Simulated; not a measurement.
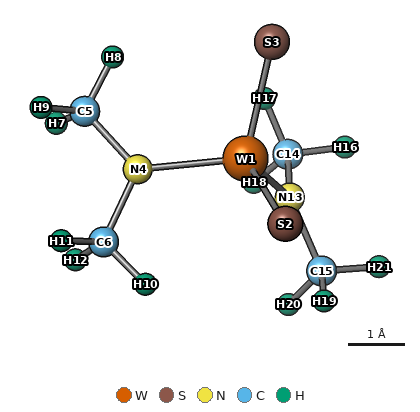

*The input geometry (ball-and-stick view, seen at a tilt; atoms are numbered from 1 in the order of the input). Sticks mark near contacts.*

# Single-point calculation, with input and output: C4H12N2S2W

The run: single-point calculation of C4H12N2S2W (WS2(NMe2)2). Method and program: RKS PBE-QIDH (frozen core)/def2-TZVP.

The geometry comes from this level: PBE-D4/def2-SVP.

**Log**
```
Functional definition: PBE-QIDH
  name "PBE-QIDH"
  cite "Brémond, Sancho-García, Pérez-Jiménez & Adamo, J. Chem. Phys. 141, 031101 (2014) doi:10.1063/1.4890314"
  cite "Perdew, Burke & Ernzerhof, Phys. Rev. Lett. 77, 3865 (1996) doi:10.1103/PhysRevLett.77.3865"
  parameter a = 3^(-1/3)
  parameter c = 1/3
  exchange = (1 - a)*pbe_x + a*exact_x
  correlation = (1 - c)*pbe_c + c*(mp2_os + mp2_ss)
these checks for a lower state are left out or cut short: starts
2592 factors; integrals over basis functions are off by at most 1.4e-3 eV
mean field evaluation 1: about -30781.1626 eV, gradient 2.6e1 eV
mean field evaluation 2: about -30781.7786 eV, gradient 7.9e-1 eV
mean field evaluation 4: about -30782.3013 eV, gradient 1.5e-2 eV
mean field evaluation 8: about -30782.3013 eV, gradient 2.4e-6 eV
mean field -30782.30133545 eV, -1131.2287090845 hartree, gradient 5.4e-6 eV, S^2 0.000000; 0 other end points of the search recorded, 0 dependent functions left out
16 core orbitals not correlated: weight in the atoms' cores, before any rotation towards them, 1.000 or more for the frozen orbitals, at most 0.000 for the correlated occupied ones
reference -30782.30135230 eV, -1131.2287097036 hartree; 32, 32 occupied and 324, 324 virtual orbitals, 2592 factors
second order -59.78645317 eV of doubles, -0.00000000 eV of singles
Total energy: -30802.23017002 eV, -1131.9610802468 hartree
Checks for a lower state left out: starts
```

This output came from the following input.

**The input**
```yaml
crystal:
  periodic: [false, false, false]
  atoms:
    - {symbol: W, position_ang: [1.096461, 0.005929, 0.769827]}
    - {symbol: S, position_ang: [1.027427, 0.043405, 2.935815]}
    - {symbol: S, position_ang: [3.117695, -0.016891, -0.009591]}
    - {symbol: N, position_ang: [0.175092, 1.587427, 0.075957]}
    - {symbol: C, position_ang: [0.575137, 2.394752, -1.068597]}
    - {symbol: C, position_ang: [-1.092882, 2.010274, 0.659303]}
    - {symbol: H, position_ang: [-0.176586, 2.328440, -1.890352]}
    - {symbol: H, position_ang: [1.553783, 2.061317, -1.458040]}
    - {symbol: H, position_ang: [0.657846, 3.468147, -0.777085]}
    - {symbol: H, position_ang: [-1.355663, 1.384420, 1.533967]}
    - {symbol: H, position_ang: [-1.031706, 3.068778, 1.005030]}
    - {symbol: H, position_ang: [-1.921016, 1.939809, -0.084459]}
    - {symbol: N, position_ang: [0.147044, -1.587618, 0.144433]}
    - {symbol: C, position_ang: [0.304621, -2.053324, -1.228828]}
    - {symbol: C, position_ang: [-0.832380, -2.358095, 0.899150]}
    - {symbol: H, position_ang: [0.627853, -3.120487, -1.245083]}
    - {symbol: H, position_ang: [1.070288, -1.459020, -1.763358]}
    - {symbol: H, position_ang: [-0.655354, -1.978147, -1.791705]}
    - {symbol: H, position_ang: [-0.891279, -1.999179, 1.942508]}
    - {symbol: H, position_ang: [-1.845847, -2.282826, 0.438757]}
    - {symbol: H, position_ang: [-0.550523, -3.437109, 0.912349]}
basis:
  gaussian: {orbitals: def2-TZVP, initial_orbitals: start.molden}
hamiltonian: {xc: {name: PBE-QIDH}}
scf: {omitted_lower_state_checks: [starts]}
```

Run as:
```bash
dft run in.yaml --threads 2 --pin off --events-out ev --progress --plain --max-ram 20480MiB --backend cuda --devices 0, --max-vram 18GiB
```

**Key numbers**

```csv
quantity,value
outcome,converged
total energy,−30802.2302 eV
mean-field energy,−30782.3014 eV
SCF solution under orbital rotations,stable
hardware,"2 CPU threads and a GPU, shared host"
wall time,10 s (CPU time 12 s)
peak memory,1.8 GiB
```

Hardware used: one NVIDIA H100 GPU, with 2 threads of AMD EPYC 7R13. The machine and GPU were shared, and the program was a development build.
